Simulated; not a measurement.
# NaHF₂: density of states around the gap, and what it means for S

NaHF₂ (space group R3̄m, No. 166), a = 3.479 Å and c = 13.730 Å. Bands from the unnamed code (PBEsol, 18 × 18 × 18 k-points) were interpolated to a fine mesh. The Boltzmann equation is solved for rigid bands with a constant relaxation time τ.

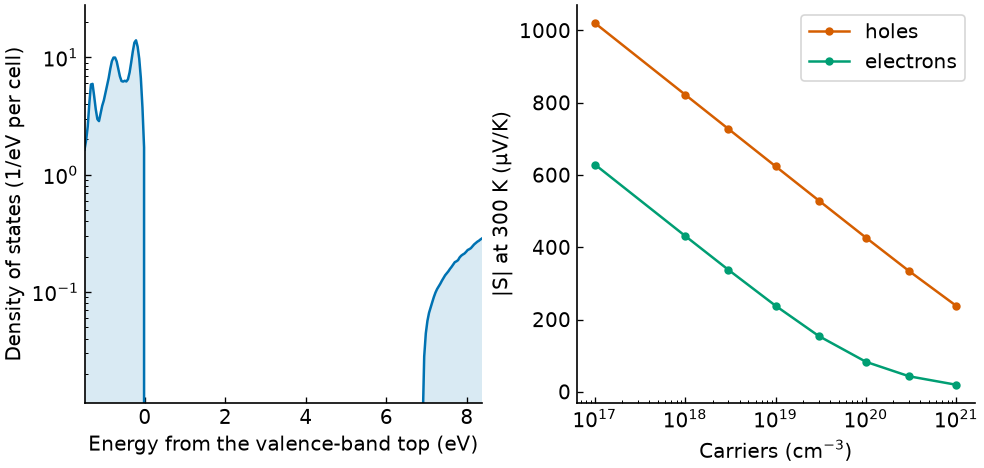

The computed gap is 6.90 eV; gaps from PBEsol are as a rule too small. Within 0.3 eV of the edges of the gap the cell has 2.7 states below and 0.018 above, both spins counted. Where an edge holds more states, the same number of carriers leaves the Fermi level further out of the band, so |S| is larger for holes: 426 against 83 µV/K for electrons at 10²⁰ cm⁻³. A crystal with so wide a gap can hardly be doped like this; the curves show what its bands alone would give.

Wall times in the study that this comes from, which may hold more runs than are used here (unnamed code, PBEsol, NaHF2, 4 atoms, cutoff 420 eV), all on 2 threads of Arm Neoverse N1, shared host:

| run | k-mesh | dense mesh | runs | wall time |
| --- | --- | --- | --- | --- |
| SCF | 6×6×6 | – | 1 | 1.8 s |
| cell relaxation | 9×9×9 | – | 2 | 11 to 18 s each |
| SCF, dense-mesh levels and bands, from a saved state | 9×9×9 | 18×18×18 | 1 | 16 s |
| SCF and states at listed k-points, from a saved state | 9×9×9 | – | 3 | 2.9 to 5.9 s each |
